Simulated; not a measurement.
# V_F (site 1) (0) in a 60-atom cell of K3LuF6 (P2_1/c)

Aim: the structure, spin and electronic states of V_F (site 1) in K3LuF6 (P2_1/c) with charge 0. The model is a cell of 60 host atoms with 1 F taken out.

Main program and level: unnamed code; plane-wave PAW DFT, PBEsol; relaxation and single points of a defect supercell.

## Step 1: The starting structure

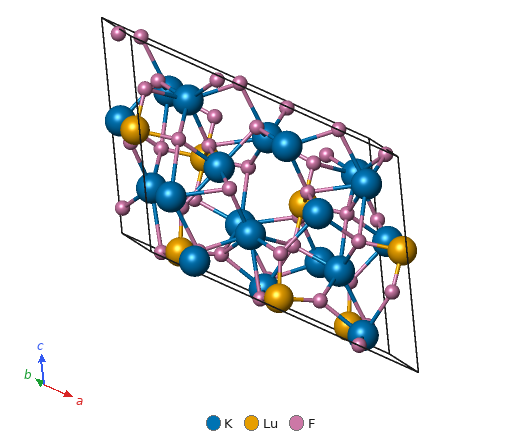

The starting structure, seen slightly off an axis (potassium blue, lutetium orange, fluorine pink). Bonds to atoms that aren't drawn are left out. Some periodic images of atoms are drawn too.

The cell holds 59 atoms: 18 K, 6 Lu and 35 F. Cell: a = 14.077 Å, b = 9.014 Å, c = 10.807 Å, α = 66.9°, β = 120.1°, γ = 106.3°. It derives from K3LuF6 (space group P2_1/c). Nearest the centre at fractional (0.666, 0.656, 0.451): Lu21 at 2.13 Å, K5 at 2.55 Å, K14 at 2.64 Å, F27 at 2.97 Å, F39 at 2.97 Å, K8 at 2.99 Å, F42 at 3.05 Å, F30 at 3.06 Å.

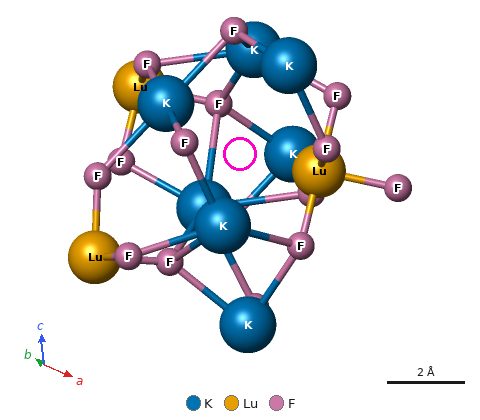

The atoms within 5 Å of the centre. A ring marks the centre wherever it is empty.

Screening for the image-charge correction: ε∞ = (2.05, 2.05, 2.03), ε0 = principal values (6.91, 7.70, 17.26), from a response run on this crystal (DFPT, PBEsol) at that run's own cell.

The cell's shortest repeat is 9.0 Å.

The run is spin-polarised, with the moment locked to 1 μB.

## Step 2: Geometry, PBEsol

Each atom starts 0.05 Å or so off its site in a random direction. Forces are taken at one point at (¼, ¼, ¼). The electron count is odd, so at least one spin is unpaired; this run locks the moment at 1 μB.

Input file q0_M1.relax/input.yaml:

```yaml
crystal:
  lattice:
    - [12.48474563, 6.50322292, -0.01484715]
    - [-6.24237281, 6.50322292, 0.00742358]
    - [-6.10451558, 0.0, 8.91719034]
  atoms:
    - { symbol: K, position: [0.0, 0.5, 0.0] }
    - { symbol: K, position: [0.33333333, 0.16666667, 0.0] }
    - { symbol: K, position: [0.66666667, 0.83333333, 0.0] }
    - { symbol: K, position: [0.16666667, 0.83333333, 0.5] }
    - { symbol: K, position: [0.5, 0.5, 0.5] }
    - { symbol: K, position: [0.83333333, 0.16666667, 0.5] }
    - { symbol: K, position: [0.25926035, 0.79369452, 0.24338091] }
    - { symbol: K, position: [0.59259369, 0.46036118, 0.24338091] }
    - { symbol: K, position: [0.92592702, 0.12702785, 0.24338091] }
    - { symbol: K, position: [0.07407298, 0.87297215, 0.75661909] }
    - { symbol: K, position: [0.40740631, 0.53963882, 0.75661909] }
    - { symbol: K, position: [0.74073965, 0.20630548, 0.75661909] }
    - { symbol: K, position: [0.27604289, 0.27691198, 0.25661909] }
    - { symbol: K, position: [0.60937623, 0.94357864, 0.25661909] }
    - { symbol: K, position: [0.94270956, 0.61024531, 0.25661909] }
    - { symbol: K, position: [0.05729044, 0.38975469, 0.74338091] }
    - { symbol: K, position: [0.39062377, 0.05642136, 0.74338091] }
    - { symbol: K, position: [0.72395711, 0.72308802, 0.74338091] }
    - { symbol: Lu, position: [0.16666667, 0.33333333, 0.5] }
    - { symbol: Lu, position: [0.5, 0.0, 0.5] }
    - { symbol: Lu, position: [0.83333333, 0.66666667, 0.5] }
    - { symbol: Lu, position: [0.0, 0.0, 0.0] }
    - { symbol: Lu, position: [0.33333333, 0.66666667, 0.0] }
    - { symbol: Lu, position: [0.66666667, 0.33333333, 0.0] }
    - { symbol: F, position: [0.17305622, 0.59188997, 0.4246761] }
    - { symbol: F, position: [0.50638956, 0.25855664, 0.4246761] }
    - { symbol: F, position: [0.83972289, 0.92522331, 0.4246761] }
    - { symbol: F, position: [0.16027711, 0.07477669, 0.5753239] }
    - { symbol: F, position: [0.49361044, 0.74144336, 0.5753239] }
    - { symbol: F, position: [0.82694378, 0.40811003, 0.5753239] }
    - { symbol: F, position: [0.17024124, 0.09470495, 0.0753239] }
    - { symbol: F, position: [0.50357457, 0.76137162, 0.0753239] }
    - { symbol: F, position: [0.83690791, 0.42803829, 0.0753239] }
    - { symbol: F, position: [0.16309209, 0.57196171, 0.9246761] }
    - { symbol: F, position: [0.49642543, 0.23862838, 0.9246761] }
    - { symbol: F, position: [0.82975876, 0.90529505, 0.9246761] }
    - { symbol: F, position: [0.11139084, 0.32784885, 0.27833662] }
    - { symbol: F, position: [0.44472417, -0.00548449, 0.27833662] }
    - { symbol: F, position: [0.77805751, 0.66118218, 0.27833662] }
    - { symbol: F, position: [0.22194249, 0.33881782, 0.72166338] }
    - { symbol: F, position: [0.55527583, 1.00548449, 0.72166338] }
    - { symbol: F, position: [0.88860916, 0.67215115, 0.72166338] }
    - { symbol: F, position: [0.01476895, 0.92447074, 0.22166338] }
    - { symbol: F, position: [0.34810228, 0.5911374, 0.22166338] }
    - { symbol: F, position: [0.68143562, 0.25780407, 0.22166338] }
    - { symbol: F, position: [0.31856438, 0.74219593, 0.77833662] }
    - { symbol: F, position: [0.65189772, 0.4088626, 0.77833662] }
    - { symbol: F, position: [0.98523105, 0.07552926, 0.77833662] }
    - { symbol: F, position: [-0.0010735, 0.32239828, 0.45068162] }
    - { symbol: F, position: [0.33225984, 0.98906495, 0.45068162] }
    - { symbol: F, position: [0.66559317, 0.65573161, 0.45068162] }
    - { symbol: F, position: [0.33440683, 0.34426839, 0.54931838] }
    - { symbol: F, position: [0.66774016, 0.01093505, 0.54931838] }
    - { symbol: F, position: [1.0010735, 0.67760172, 0.54931838] }
    - { symbol: F, position: [0.04862335, 0.77270143, 0.04931838] }
    - { symbol: F, position: [0.38195669, 0.4393681, 0.04931838] }
    - { symbol: F, position: [0.71529002, 0.10603476, 0.04931838] }
    - { symbol: F, position: [0.28470998, 0.89396524, 0.95068162] }
    - { symbol: F, position: [0.61804331, 0.5606319, 0.95068162] }
    - { symbol: F, position: [0.95137665, 0.22729857, 0.95068162] }
  supercell: [1, 1, 1]
  defects: [{ vacancy: 50 }]
basis:
  ecutwfc: 420
  xc_grid: 2
hamiltonian:
  xc: pbesol
kpoints:
  mp_grid: { grid: [1, 1, 1], shift: [0.25, 0.25, 0.25] }
magnetization:
  spin_polarized: true
  initial_magnetization: 1
  spin_locking: { lock_magnetization: hard }
scf:
  occupations: { method: fixed }
  max_iter: 100
output:
  forces: true
  charged_corrections:
    epsilon: [2.05, 2.05, 2.03]
    static_epsilon: [[8.0, 0.0, -3.17], [0.0, 7.7, 0.0], [-3.17, 0.0, 16.17]]
relax:
  f_tol: 0.02
  max_steps: 80
  random_displacement: { amplitude: 0.05, seed: 4376 }
checkpoint:
  write: "../q0_M1.relax.run"
  compress: false
  write_wavefunctions: true
  write_every: 100000
```

Run with:

```
> dft run input.yaml --threads 4 --pin off --max-ram 7536MiB --backend cpu --events-out ev --progress --plain --runs-dir out
```

Numbers of over 12 decimals in the logs are rounded to 6 here.

Log:

```text
[... repeated set-up lines and file paths are left out, and long positions are rounded to six places ...]
Engine: dft, x86_64-unknown-linux-gnu
Pseudopotentials: kind: paw
Pseudopotential: K, paw, valence charge 9, recommended cutoff 420 eV (normal), K.paw
Pseudopotential: Lu, paw, valence charge 25, recommended cutoff 420 eV (normal), Lu.paw
Pseudopotential: F, paw, valence charge 7, recommended cutoff 420 eV (normal), F.paw
Functional definition: PBEsol
  exchange = pbesol_x
  correlation = pbesol_c
Crystal: 59 atoms, lattice volume = 1085.110 Å³
Basis set: ecut = 420 eV, 21221 PW (Γ), exchange–correlation on 192×128×150 points (8 copies of the dense FFT grid, shifted against one another)
Bands: 338, of which v1, the nominal top of the filled ones, is band 279 counted from 1 (278 counted from 0)
Symmetry: 1 space group operations
k-points: 1
Non-local potential: K, projectors of the file, l = 0: 3, l = 1: 2, l = 2: 2
Non-local potential: Lu, projectors of the file, l = 0: 3, l = 1: 2, l = 2: 2, l = 3: 3
Non-local potential: F, projectors of the file, l = 0: 2, l = 1: 2, l = 2: 1
PAW form: soft (Blöchl's): semilocal exchange-correlation on the pseudo side does not see the compensation charge
PAW frozen core: K, regenerated for the run's functional, and the local potential with it (the file was generated under x = pbe(κ = 0.804, μ = 0.219515), c = pbe(β = 0.066725))
PAW frozen core: Lu, regenerated for the run's functional, and the local potential with it (the file was generated under x = pbe(κ = 0.804, μ = 0.219515), c = pbe(β = 0.066725))
PAW frozen core: F, regenerated for the run's functional, and the local potential with it (the file was generated under x = pbe(κ = 0.804, μ = 0.219515), c = pbe(β = 0.066725))
PAW one-centre angular grid: K, 110 points (default); XC on 64 Gauss nodes
PAW one-centre angular grid: Lu, 590 points (default); XC on 64 Gauss nodes
PAW one-centre angular grid: F, 110 points (default); XC on 64 Gauss nodes
Initial density: superposition of atomic densities (chi_scale 0.1, normalization cell, long waves kept (reshape's long-wave potential 0.49 eV rms))
Starting moments: Σ|m| = 1 μB on 59 of 59 sites
Initial wavefunctions: pseudopotential atomic-orbital guess
Functional: x = pbesol(κ = 0.804, μ = 0.123457), c = pbesol(β = 0.046)
SCF iter   1: F=—  HF=-143203.057819 eV  |F-HF|=—  |Δ(HF+E_count)|=         —  Δρ=1.14e-1 (↑1.13e-1 ↓1.14e-1)  dr2=5.88e2  dr2_m=1.11e-1  M=1.000 μB ∫|m|=1.097 μB  β_m=0.30  ethr=3.10e-3  ⟨swp⟩=4.0  Hψ=2134  notcnv=0  defer=114
preconditioner: auto → Resta (q_TF=auto, 2.441 Å⁻¹)  ε∞=3.8  [insulator: Δε(μ)=0.149 eV  Ē_g=14.673 eV  n_scr=270 (ndim 8)  ℏωp=24.5 eV  f_vac=0.041  ε∞_Penn≈3.8]
spin=Collinear: Resta preconditioning applied to the charge; magnetization (m = ρ↑ − ρ↓) channel mixes plain (no charge-response kernel on spin).
SCF iter   2: F=—  HF=-143086.058473 eV  |F-HF|=—  |Δ(HF+E_count)|=    1.17e2  Δρ=2.74e-2 (↑2.71e-2 ↓2.74e-2)  dr2=4.47e1  dr2_m=4.63e-2  M=1.000 μB ∫|m|=1.065 μB  β_m=0.33  ethr=3.10e-3  ⟨swp⟩=4.0  Hψ=1619  notcnv=0  defer=114
SCF iter   3: F=—  HF=-143072.669706 eV  |F-HF|=—  |Δ(HF+E_count)|=    1.34e1  Δρ=1.70e-2 (↑1.65e-2 ↓1.70e-2)  dr2=1.74e1  dr2_m=1.92e-2  M=1.000 μB ∫|m|=1.043 μB  β_m=0.49  ethr=3.10e-3  ⟨swp⟩=2.0  Hψ=1308  notcnv=0  defer=110
SCF iter   4: F=—  HF=-143066.488635 eV  |F-HF|=—  |Δ(HF+E_count)|=    6.18e0  Δρ=5.47e-3 (↑5.46e-3 ↓5.47e-3)  dr2=1.60e0  dr2_m=1.56e-3  M=1.000 μB ∫|m|=1.020 μB  β_m=0.50  ethr=3.10e-3  ⟨swp⟩=2.5  Hψ=1311  notcnv=0  defer=114
SCF iter   5: F=—  HF=-143066.512955 eV  |F-HF|=—  |Δ(HF+E_count)|=   2.43e-2  Δρ=3.35e-3 (↑3.30e-3 ↓3.35e-3)  dr2=5.08e-1  dr2_m=2.42e-4  M=1.000 μB ∫|m|=1.016 μB  β_m=0.69  ethr=2.86e-4  ⟨swp⟩=3.0  Hψ=1423  notcnv=0  defer=115
SCF iter   6: F=—  HF=-143066.812880 eV  |F-HF|=—  |Δ(HF+E_count)|=   3.00e-1  Δρ=3.37e-3 (↑3.35e-3 ↓3.37e-3)  dr2=3.25e-1  dr2_m=3.57e-5  M=1.000 μB ∫|m|=1.014 μB  β_m=0.54  ethr=9.12e-5  ⟨swp⟩=5.0  Hψ=1238  notcnv=0  defer=115
SCF iter   7: F=—  HF=-143066.722451 eV  |F-HF|=—  |Δ(HF+E_count)|=   9.04e-2  Δρ=7.35e-4 (↑6.93e-4 ↓7.35e-4)  dr2=2.49e-2  dr2_m=3.35e-5  M=1.000 μB ∫|m|=1.013 μB  β_m=0.60  ethr=5.84e-5  ⟨swp⟩=3.0  Hψ=1307  notcnv=0  defer=115
SCF iter   8: F=—  HF=-143066.732300 eV  |F-HF|=—  |Δ(HF+E_count)|=   9.85e-3  Δρ=3.63e-4 (↑3.63e-4 ↓3.53e-4)  dr2=6.29e-3  dr2_m=1.07e-5  M=1.000 μB ∫|m|=1.013 μB  β_m=0.61  ethr=4.48e-6  ⟨swp⟩=3.5  Hψ=1130  notcnv=0  defer=115
SCF iter   9: F=—  HF=-143066.737787 eV  |F-HF|=—  |Δ(HF+E_count)|=   5.49e-3  Δρ=1.57e-4 (↑1.51e-4 ↓1.57e-4)  dr2=1.27e-3  dr2_m=2.83e-6  M=1.000 μB ∫|m|=1.013 μB  β_m=0.80  ethr=1.13e-6  ⟨swp⟩=2.5  Hψ=1183  notcnv=0  defer=115
SCF iter  10: F=—  HF=-143066.739863 eV  |F-HF|=—  |Δ(HF+E_count)|=   2.08e-3  Δρ=7.27e-5 (↑7.11e-5 ↓7.27e-5)  dr2=2.51e-4  dr2_m=2.97e-7  M=1.000 μB ∫|m|=1.013 μB  β_m=0.80  ethr=2.29e-7  ⟨swp⟩=2.5  Hψ=1306  notcnv=0  defer=115
SCF iter  11: F=—  HF=-143066.740027 eV  |F-HF|=—  |Δ(HF+E_count)|=   1.64e-4  Δρ=6.01e-5 (↑6.01e-5 ↓5.96e-5)  dr2=8.96e-5  dr2_m=3.81e-8  M=1.000 μB ∫|m|=1.013 μB  β_m=0.69  ethr=4.51e-8  ⟨swp⟩=2.0  Hψ=1078  notcnv=0  defer=115
SCF iter  12: F=—  HF=-143066.740013 eV  |F-HF|=—  |Δ(HF+E_count)|=   1.48e-5  Δρ=1.36e-5 (↑1.36e-5 ↓1.35e-5)  dr2=1.25e-5  dr2_m=1.09e-8  M=1.000 μB ∫|m|=1.013 μB  β_m=0.84  ethr=1.61e-8  ⟨swp⟩=2.0  Hψ=1123  notcnv=0  defer=115
SCF iter  13: F=-143066.740021 eV  HF=-143066.740028 eV  |F-HF|=6.57e-6  |Δ(HF+E_count)|=   1.51e-5  Δρ=7.25e-6 (↑7.25e-6 ↓7.25e-6)  dr2=1.77e-6  dr2_m=4.52e-10  M=1.000 μB ∫|m|=1.013 μB  ethr=1.80e-9  ⟨swp⟩=4.0  Hψ=2301  notcnv=0
SCF 1 converged in 13 iterations: F = -143066.740021 eV  dr2 = 1.77e-6
  greatest PAW one-centre occupation: 0.998 electrons in one spin orbital (limit 2), on the Lu atom at site 20 (counted from 0), in its partial waves of l = 0
relax step   1: F+E_penalty+E_count = -143066.74002119 eV  Δ(F+E_penalty+E_count) = +0.000e0 eV  max|allowed force component| = 1.377e0 eV/Å  Δτ_max = 0.0000 Å  (13 SCF iters, dr2 threshold 1.00e-5 eV, accepted)
[... the SCF cycles and remarks between the steps are left out from here to the last step ...]
relax step   2: F+E_penalty+E_count = -143067.07028834 eV  Δ(F+E_penalty+E_count) = -3.303e-1 eV  max|allowed force component| = 4.333e-1 eV/Å  Δτ_max = 0.1941 Å  (7 SCF iters, dr2 threshold 1.00e-4 eV, accepted)
relax step   3: F+E_penalty+E_count = -143067.15950794 eV  Δ(F+E_penalty+E_count) = -8.922e-2 eV  max|allowed force component| = 8.320e-2 eV/Å  Δτ_max = 0.1398 Å  (8 SCF iters, dr2 threshold 1.17e-5 eV, accepted)
relax step   4: F+E_penalty+E_count = -143067.16750736 eV  Δ(F+E_penalty+E_count) = -7.999e-3 eV  max|allowed force component| = 5.155e-2 eV/Å  Δτ_max = 0.0464 Å  (10 SCF iters, dr2 threshold 4.33e-7 eV, accepted)
SCF iter   1: F=—  HF=-143067.172033 eV  |F-HF|=—  |Δ(HF+E_count)|=         —  Δρ=5.89e-4 (↑5.89e-4 ↓5.72e-4)  dr2=9.81e-3  dr2_m=6.38e-6  M=1.000 μB ∫|m|=1.014 μB  β_m=0.30  ethr=2.61e-5  ⟨swp⟩=5.0  Hψ=1293  notcnv=0  defer=115
SCF iter   2: F=—  HF=-143067.169872 eV  |F-HF|=—  |Δ(HF+E_count)|=   2.16e-3  Δρ=3.73e-4 (↑3.73e-4 ↓3.61e-4)  dr2=3.84e-3  dr2_m=2.94e-6  M=1.000 μB ∫|m|=1.013 μB  β_m=0.52  ethr=1.76e-6  ⟨swp⟩=2.0  Hψ=746  notcnv=0  defer=115
SCF iter   3: F=—  HF=-143067.168532 eV  |F-HF|=—  |Δ(HF+E_count)|=   1.34e-3  Δρ=7.96e-5 (↑7.96e-5 ↓7.83e-5)  dr2=1.14e-4  dr2_m=1.17e-7  M=1.000 μB ∫|m|=1.013 μB  β_m=0.75  ethr=6.89e-7  ⟨swp⟩=2.0  Hψ=1078  notcnv=0  defer=115
SCF iter   4: F=—  HF=-143067.168526 eV  |F-HF|=—  |Δ(HF+E_count)|=   5.92e-6  Δρ=3.31e-5 (↑3.31e-5 ↓3.27e-5)  dr2=2.86e-5  dr2_m=1.59e-8  M=1.000 μB ∫|m|=1.013 μB  β_m=0.58  ethr=2.05e-8  ⟨swp⟩=3.0  Hψ=1127  notcnv=0  defer=114
SCF iter   5: F=—  HF=-143067.168616 eV  |F-HF|=—  |Δ(HF+E_count)|=   8.95e-5  Δρ=8.37e-6 (↑8.31e-6 ↓8.37e-6)  dr2=3.33e-6  dr2_m=6.09e-9  M=1.000 μB ∫|m|=1.013 μB  β_m=0.57  ethr=5.13e-9  ⟨swp⟩=3.0  Hψ=1176  notcnv=0  defer=111
SCF iter   6: F=—  HF=-143067.168615 eV  |F-HF|=—  |Δ(HF+E_count)|=   6.62e-7  Δρ=4.35e-6 (↑4.29e-6 ↓4.35e-6)  dr2=1.13e-6  dr2_m=2.76e-9  M=1.000 μB ∫|m|=1.013 μB  β_m=0.69  ethr=5.98e-10  ⟨swp⟩=3.0  Hψ=1129  notcnv=0  defer=111
SCF iter   7: F=—  HF=-143067.168615 eV  |F-HF|=—  |Δ(HF+E_count)|=   7.87e-8  Δρ=2.51e-6 (↑2.51e-6 ↓2.50e-6)  dr2=2.73e-7  dr2_m=3.36e-10  M=1.000 μB ∫|m|=1.013 μB  β_m=0.64  ethr=2.03e-10  ⟨swp⟩=2.0  Hψ=1122  notcnv=0  defer=111
SCF iter   8: F=-143067.168615 eV  HF=-143067.168615 eV  |F-HF|=1.60e-8  |Δ(HF+E_count)|=  6.11e-10  Δρ=8.23e-7 (↑8.23e-7 ↓8.09e-7)  dr2=2.86e-8  dr2_m=5.39e-11  M=1.000 μB ∫|m|=1.013 μB  ethr=1.80e-11  ⟨swp⟩=4.0  Hψ=2074  notcnv=0
SCF 5 converged in 8 iterations: F = -143067.168615 eV  dr2 = 2.86e-8
relax step   5: F+E_penalty+E_count = -143067.16861502 eV  Δ(F+E_penalty+E_count) = -1.108e-3 eV  max|allowed force component| = 1.175e-2 eV/Å  Δτ_max = 0.0154 Å  (8 SCF iters, accepted)
NSCF: frozen V_eff on 1 k-points
the band table was solved once a step of the walk had ended and its energy, with any forces and stress, was formed, with the checks that follow a solve (2703 applications of the Hamiltonian). They found nothing against the state; [...]
SCF converged after 8 iterations
Stability checked in part: among states of this total moment the steps that led to this state did not find it unstable. No probe was made; neither looks for a lower state of another moment (fixed_total_moment; see scf.lower_state_search)
Magnetization: 1.0000 μB (279.0000 up, 278.0000 down)
Absolute magnetization: 1.0164 μB (∫|ρ↑−ρ↓|, with the PAW one-centre terms)
Spin contamination: 0.0007 ħ² per cell (⟨S²⟩ above its minimum at these occupations)
Per-site moments (μB) at R_I (Å): [(0.000197683, 1.052260), (9.477000967829246e-5, 1.047328), (0.000393039, 1.053794), [... 56 left out ...]
Free energy (F): -143067.168615 eV
Harris-Foulkes:  -143067.168615 eV  (|F-HF|=1.60e-8)
Internal energy: -143067.168615 eV  (E = F + TS)
E sigma→0 (E₀):  -143067.168615 eV
Fermi energy:    6.897129 (↑ 6.897129, ↓ 2.386925) eV
--- Per-component energies (eV) ---
  E_band       = -3907.084200
  E_kinetic    = 14320.091442
  E_local      = -86925.195134  (includes V_loc(G=0)·N_el)
  E_nonlocal   = 6329.124661
  E_hartree    = 35585.391805
  E_xc         = -6474.164157
  E_vxc        = -8066.583585  (∫ρ·V_xc dr)
  E_paw        = -64023.911726  (= ΣΔE_a)
  E_vpaw       = -735.377174  (= ΣTr[D̂ρ^β])
  E_aug_tail   = 0.071240  (compensation charges beyond the density's cutoff)
  E_ewald      = -41889.157177
  E_core_change = 10.580431  (= ΣΔE_core)
  E_smearing   = -0.000000  (= −TS)
  E_closure    = -0.000000  (closes the sum)
  Σ components = -143067.168615   (vs F -143067.168615, Δ=0.00e0)
--- Forces (eV/Å), atoms counted from 1 ---
  atom   1  K      0.00177086     0.00041485     0.00064208
  atom   2  K     -0.00343647    -0.00131212    -0.00171777
  [... 2 atoms left out ...]
  atom   5  K     -0.00347287     0.00041202    -0.00173436
  [... 2 atoms left out ...]
  atom   8  K     -0.00112323     0.00049657    -0.00097700
  [... 5 atoms left out ...]
  atom  14  K      0.00053576    -0.00089984     0.00017574
  [... 3 atoms left out ...]
  atom  18  K      0.00101557     0.00265224     0.00088209
  [... 2 atoms left out ...]
  atom  21  Lu     0.01175446     0.00673396     0.00137316
  [... 5 atoms left out ...]
  atom  27  F     -0.00540281    -0.00492683    -0.00198742
  [... 2 atoms left out ...]
  atom  30  F     -0.00479427    -0.00312408    -0.00375612
  [... 1 atom left out ...]
  atom  32  F      0.00472190     0.00683281     0.00508274
  [... 6 atoms left out ...]
  atom  39  F     -0.00556210    -0.00222350     0.00275392
  [... 2 atoms left out ...]
  atom  42  F     -0.00180349    -0.00406024    -0.00499301
  [... 17 atoms left out ...]
  max |Σ_I F_I| component: 6.55e-5 eV/Å
--- Band table (eV) ---
  k-point 0 ↑: bands = ["-49.7458", "-49.5665", "-49.5354", "-49.5306", [... 330 left out ...] "12.3607", "12.3808", "12.4149", "12.4476"]
  k-point 0 ↓: bands = ["-49.7106", "-49.5662", "-49.5353", "-49.5305", [... 330 left out ...] "12.3852", "12.4046", "12.4302", "12.4710"]
--- Relaxed structure (5 steps of the walk, 5 accepted, 0 SCFs on fresh bases) ---
  F+E_penalty+E_count = -143067.16861502 eV   max|allowed force component| = 1.175e-2 eV/Å
  atoms:
    - { symbol: K, position: [0.000939, 0.501125, -0.000974] }
    - { symbol: K, position: [0.331691, 0.165084, -0.000674] }
    [... 2 atoms left out ...]
    - { symbol: K, position: [0.500418, 0.501648, 0.496724] }
    [... 2 atoms left out ...]
    - { symbol: K, position: [0.588775, 0.451475, 0.231621] }
    [... 5 atoms left out ...]
    - { symbol: K, position: [0.604798, 0.953287, 0.239968] }
    [... 3 atoms left out ...]
    - { symbol: K, position: [0.726774, 0.724822, 0.750289] }
    [... 2 atoms left out ...]
    - { symbol: Lu, position: [0.834581, 0.664209, 0.500621] }
    [... 5 atoms left out ...]
    - { symbol: F, position: [0.836164, 0.921127, 0.420122] }
    [... 2 atoms left out ...]
    - { symbol: F, position: [0.835175, 0.407677, 0.581341] }
    [... 1 atom left out ...]
    - { symbol: F, position: [0.501845, 0.761900, 0.070073] }
    [... 6 atoms left out ...]
    - { symbol: F, position: [0.776245, 0.655837, 0.280026] }
    [... 2 atoms left out ...]
    - { symbol: F, position: [0.889006, 0.674996, 0.719691] }
    [... 17 atoms left out ...]
```

It took 89 s on 4 threads of Intel Xeon 6975P-C (Granite Rapids), shared host; peak memory 4 GiB.

(Part 1 of 2 ends here.)

[Logs are printed without paths, hosts, clocks, repeated set-up lines and the standing remarks that a program may print on its own settings, such as how far it seeks lower states.]

[Hosts, paths, dates, database ids (printed as entryN), source tags and the programs' standing remarks are cut or masked in the printed files.]

[A defect's name tells the site on which it was built; relaxed atoms can leave that site.]

[For some hosts the program warned that the k-mesh of the response run may be too coarse for force constants and the static dielectric constant; such warnings are not shown here.]
